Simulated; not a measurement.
# AlN (P6_3mc): B_N, q = +1, part 2 of 2

One charge state (+1) of a substitutional impurity in AlN (P6_3mc), run in a cell of 72 host atoms with 1 N taken out and 1 B put in.

Plane-wave PAW DFT, r2SCAN; relaxation and single points of a defect supercell at fixed charge in a uniform background.

So far: The structure; Relaxing the atoms, r2SCAN.

## (3) Single point

Level of this step: plane-wave PAW DFT, r2SCAN; single point of a charged defect supercell on the structure relaxed with r2SCAN; PAW set soft_1.

Defect states can disperse in a cell of this size, so the energy is taken again at a 2×2×2 shifted mesh, on the relaxed structure. This run also reports how far each state near the gap is spread, and the spin density at the nuclei.

The sampling is now a 2×2×2 shifted mesh.

qp1_M1.point/input.yaml

```yaml
crystal:
  checkpoint: "../qp1_M1.relax.run"
  host: checkpoint
total_charge: 1
basis:
  ecutwfc: 500
  xc_grid: 2
hamiltonian:
  xc: r2scan
  pseudopotentials: { kind: paw, paw: { folder: soft_1 } }
kpoints:
  mp_grid: { grid: [2, 2, 2], shift: [0.5, 0.5, 0.5] }
magnetization:
  spin_polarized: true
  initial_magnetization: 1
  spin_locking: { lock_magnetization: hard }
scf:
  occupations: { method: fermi_dirac, width: 0.01 }
  max_iter: 80
output:
  forces: true
  eigenvalues: true
  charged_corrections:
    epsilon: [4.49, 4.49, 4.72]
    static_epsilon: [8.15, 8.15, 9.65]
    defect_position: [0.555556, 0.444444, 0.440398]
  eigenstates: { localisation: true }
  populations: true
  efg: {}
checkpoint:
  read: "../qp1_M1.relax.run"
  write: "../qp1_M1.point.run"
  compress: false
  write_wavefunctions: false
  write_every: 100000
```

The run is started by

```bash
$ dft run input.yaml --threads 4 --pin off --max-ram 7536MiB --backend cpu --events-out ev --progress --plain --runs-dir out
```

Numbers of over 12 decimals in the logs are rounded to 6 here.

What it wrote:

```text
[...]
crystal.checkpoint: the structure is that of <dir>, a `relax` run, at its step 9: its result, under r2scan at a charge of 1 e; 72 atoms read, 0 with a starting moment; crystal.structure_sha256 for this input is
[...]
Crystal: 72 atoms, lattice volume = 748.907 Å³
Basis set: ecut = 500 eV, 18913 PW (Γ), exchange–correlation on 144×144×150 points (8 copies of the dense FFT grid, shifted against one another)
Bands: 215, of which v1, the nominal top of the filled ones, is band 143 counted from 1 (142 counted from 0)
Symmetry: 1 space group operations
[...]
k-points: 4 of 8 (time reversal used)
[...]
Stability of the state it starts from, as read at its close in the collinear treatment: not read, because the mixer in use, unlike msr1, does not test its closes by its own steps (another_mixer); its run was given moments
Starting moments: Σ|m| = 1 μB on 72 of 72 sites; this step starts from the density that it was given
[...]
SCF iter  19: F=-33198.083120 eV  HF=-33198.083120 eV  |F-HF|=2.01e-9  |Δ(HF+E_count)|=   3.41e-7  Δρ=4.04e-7 (↑3.42e-7 ↓4.04e-7)  dr2=1.11e-9  dr2_τ=1.35e-11  dr2_m=6.48e-10  M=1.000 μB ∫|m|=2.313 μB  ethr=1.00e-12  ⟨swp⟩=7.0  Hψ=7683  notcnv=0
SCF 1 converged in 19 iterations: F = -33198.083120 eV  dr2 = 1.11e-9
[...]
this state was not tested for a lower state beside it, because the mixer in use, unlike msr1, does not test its closes by its own steps (another_mixer; see scf.mixing.algorithm and scf.lower_state_search)
SCF converged after 19 iterations
Magnetization: 1.0000 μB (143.0000 up, 142.0000 down)
Absolute magnetization: 2.3300 μB (∫|ρ↑−ρ↓|, with the PAW one-centre terms)
[...]
Per-site moments (μB) at R_I (Å): [(-8.862574906966152e-6, 0.775428), (9.177188880985052e-8, 0.777993), (-0.017654, 0.762209), [... 69 left out ...]
Free energy (F): -33198.083120 eV
[...]
Internal energy: -33198.083120 eV  (E = F + TS)
E sigma→0 (E₀):  -33198.083120 eV
Fermi energy:    8.158713 (↑ 8.092194, ↓ 8.254132) eV
[...]
--- Forces (eV/Å), atoms counted from 1 ---
  atom   1  Al     0.03330607    -0.00386226    -0.10247123
  atom   2  Al    -0.09293392     0.07659552    -0.00408367
  [... 23 atoms left out ...]
  atom  26  Al     0.12905006     0.02350129     0.06820185
  [... 5 atoms left out ...]
  atom  32  N     -0.05361497     0.00612938     0.01651784
  atom  33  Al    -0.03127354    -0.00785977    -0.01092410
  atom  34  Al    -0.00835512    -0.01642884    -0.08601815
  atom  35  B      0.00180689     0.06679631    -0.01904227
  atom  36  N     -0.05122796     0.03473315    -0.03173912
  atom  37  Al     0.03526634    -0.01187208    -0.03300356
  [... 2 atoms left out ...]
  atom  40  N     -0.04334486     0.02554208     0.02946742
  [... 17 atoms left out ...]
  atom  58  Al    -0.00010689    -0.17352284     0.06137663
  [... 5 atoms left out ...]
  atom  64  N     -0.01338110     0.05214347     0.03574214
  [... 8 atoms left out ...]
  max |Σ_I F_I| component: 2.92e-3 eV/Å
--- PAW observables at the nuclei: V_zz in 10²¹ V/m², potentials from the cell's mean, atoms counted from 1 ---
  [... 50 lines on atoms farther from the defect left out ...]
  atom  26  Al V_zz =    +2.925506   η = 0.2859   by run symmetry: allowed
            electrostatic potential = -1230.912056 V   contact ρ = 10109.249481 e/Å³   contact ρ_s (e/Å³): all electrons +0.571592, valence +0.512778
  [... 10 lines on atoms farther from the defect left out ...]
  atom  32  N  V_zz =    -0.305796   η = 0.0818   by run symmetry: allowed
[...]
atom  33  Al V_zz =    +4.454804   η = 0.0302   by run symmetry: allowed
[...]
atom  34  Al V_zz =    +3.129537   η = 0.1588   by run symmetry: allowed
[...]
atom  35  B  V_zz =    +0.374227   η = 0.8641   by run symmetry: allowed
[...]
atom  36  N  V_zz =    -0.383516   η = 0.1012   by run symmetry: allowed
[...]
atom  37  Al V_zz =    +0.792441   η = 0.1623   by run symmetry: allowed
[...]
atom  40  N  V_zz =    -0.267217   η = 0.2263   by run symmetry: allowed
[...]
atom  58  Al V_zz =    +3.391790   η = 0.2863   by run symmetry: allowed
[...]
atom  64  N  V_zz =    -0.380937   η = 0.4557   by run symmetry: allowed
[...]
F Makov-Payne    = n/a  (the rows are of the electrons' constant alone; dft place-levels tells what screens the charge)
[...]
--- Band table (eV; the first three rows and the last of 8) ---
[...]
[... further k-points left out ...]
--- Löwdin populations: 72 sites ---
  site symbol       q [e]    m [muB]
     0     Al      1.8425     0.0000
     1     Al      1.8408     0.0016
  [... 23 atoms left out ...]
    25     Al      1.9160     0.0634
  [... 5 atoms left out ...]
    31      N      6.0477     0.0616
    32     Al      1.9086     0.0745
    33     Al      1.9158     0.0557
    34      B      3.6565     0.6440
    35      N      6.0487     0.0380
    36     Al      1.8438    -0.0033
  [... 2 atoms left out ...]
    39      N      6.0493     0.0597
  [... 17 atoms left out ...]
    57     Al      1.9133    -0.1200
  [... 5 atoms left out ...]
    63      N      6.0443    -0.0243
  [... 8 atoms left out ...]
  spilling = 0.008357 (of n_electrons = 285.000000)
```

It took 10 min on 4 threads of Arm Neoverse N1, shared host; peak memory 4.6 GiB; 40 min of CPU time.

In the SCF lines HF is the Harris–Foulkes energy and dr2 the Hartree energy of the density residual, in eV; the loop may stop once dr2 is under the threshold and the program's other checks hold. Hψ counts applications of the Hamiltonian.

Under r2SCAN at a 2×2×2 shifted mesh the largest force component on this structure is 0.17 eV/Å, so it isn't at rest in these settings.

From eigenstates.tsv, first k-point; energies on the run's zero. The participation number counts the atoms that a state is spread over, of 72; bands count from 0.

```tsv
spin	band	energy (eV)	occupation	participation	largest share on	share
down	136	6.312	1.00	37.3	N63	0.06
down	137	6.428	1.00	40.6	N39	0.07
down	138	6.486	1.00	38.1	N23	0.05
down	139	6.555	1.00	36.5	N12	0.05
down	140	6.639	1.00	39.3	N51	0.05
down	141	7.338	1.00	5.0	B35	0.42
down	142	8.968	0.00	4.1	B35	0.47
down	143	9.022	0.00	4.4	B35	0.45
down	144	12.733	0.00	48.9	Al58	0.05
down	145	12.888	0.00	67.2	Al58	0.02
down	146	13.074	0.00	58.7	Al26	0.04
up	137	6.372	1.00	41.8	N39	0.07
up	138	6.474	1.00	37.6	N23	0.05
up	139	6.545	1.00	36.7	N23	0.05
up	140	6.626	1.00	37.4	N51	0.05
up	141	7.269	1.00	5.3	B35	0.40
up	142	7.406	1.00	5.8	B35	0.38
up	143	8.775	0.00	4.0	B35	0.47
up	144	12.728	0.00	49.1	Al18	0.04
up	145	12.870	0.00	66.8	Al34	0.03
up	146	13.057	0.00	56.4	Al26	0.05
up	147	13.097	0.00	63.5	Al58	0.03
```

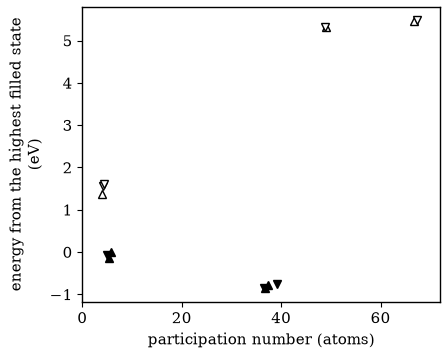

States next to the filling edge at the first k-point: energy against spread. Filled marks are occupied, open marks empty; triangles up and down are the spins.

Under r2SCAN at the first k-point of a 2×2×2 shifted mesh, the highest filled state is spin up, spread over 6 of 72 atoms, and the lowest empty one, 1.37 eV above it, is spin up, spread over 4 of 72 atoms.

Löwdin populations of the atoms near the centre, and their excess over far atoms of the same element, which can also hold differences between inequivalent host sites (the log counts sites from 0):

```tsv
atom	distance from the centre (Å)	electrons	excess
B35	0.03	3.656	-
Al34	2.08	1.916	0.060
Al26	2.09	1.916	0.060
Al58	2.11	1.913	0.058
Al33	2.18	1.909	0.053
Al37	3.07	1.844	-0.012
N36	3.10	6.049	-0.014
N64	3.11	6.044	-0.019
```

The largest moments in the atoms' spheres: B35 0.32, N27 0.05, N43 0.05, N32 0.05, N40 0.05, N60 0.04 μB.

From the caveats of place-levels on the r2SCAN run of this state at a 2×2×2 shifted mesh, each cut to its opening words:

- charge +1 (1 μB): its displacements don't fall off away from the defect: farther atoms stand 0.011 Å off the host's places
- charge +1 (1 μB): flagged: stability check not made

## (4) Summary of results

* charge: +1
* total moment: 1.00 μB, locked in the input
* energy over the lowest state of this charge, uncorrected: 0.29 eV
* energy gained in the first finished relaxation of this state as set up: 3.57 eV, from the randomly displaced start
* largest displacement from the ideal sites: 0.28 Å
* neighbours of B35: Al 2.09, Al 2.10, Al 2.11, Al 2.15, N 3.08, N 3.09, N 3.10, Al 3.10, N 3.11, N 3.12, N 3.13, N 3.13, N 3.13, N 3.14 Å
* correction by place-levels, image charge and alignment (r2SCAN): 0.26 eV
* move of B35 off its site: 0.03 Å
* highest filled state at the first k-point: spin up, spread over 6 of 72 atoms
* lowest empty state at the first k-point: 1.37 eV above it, spin up, spread over 4 of 72 atoms

What this shows: At charge +1 the cell relaxes by 3.57 eV from its start (a figure that depends in part on that start) in its first finished relaxation; after the last one (r2SCAN) atoms stand up to 0.28 Å from the ideal sites; at the first k-point the highest filled state is spread over 6 of 72 atoms and the lowest empty one lies 1.37 eV above it. place-levels (r2SCAN) holds charge +1 at 3 μB (lowest) and 1 μB (0.29 eV over the lowest), and puts (+1/0) at 1.47 eV above the valence top, with a gap of 4.88 eV. Another run of this charge, with another spin or start, lies 0.29 eV lower under r2SCAN at a 2×2×2 shifted mesh, so this is not the ground state. The energy fell by 3.575 eV from the randomly displaced start; against the sites as typed, Al33 ends farthest off, by 0.28 Å, once the mean shift is taken out. Limits: r2SCAN makes the gap too small and tends to spread out bound carriers; force components of up to 0.17 eV/Å remain in a run at the final settings.

[Logs are printed without paths, hosts, clocks, repeated set-up lines and the standing remarks that a program may print on its own settings, such as how far it seeks lower states.]

[Hosts, paths, dates, database ids (printed as entryN), source tags and the programs' standing remarks are cut or masked in the printed files.]

[A defect's name tells the site on which it was built; relaxed atoms can leave that site.]

[For some hosts the program warned that the k-mesh of the response run may be too coarse for force constants and the static dielectric constant; such warnings are not shown here.]
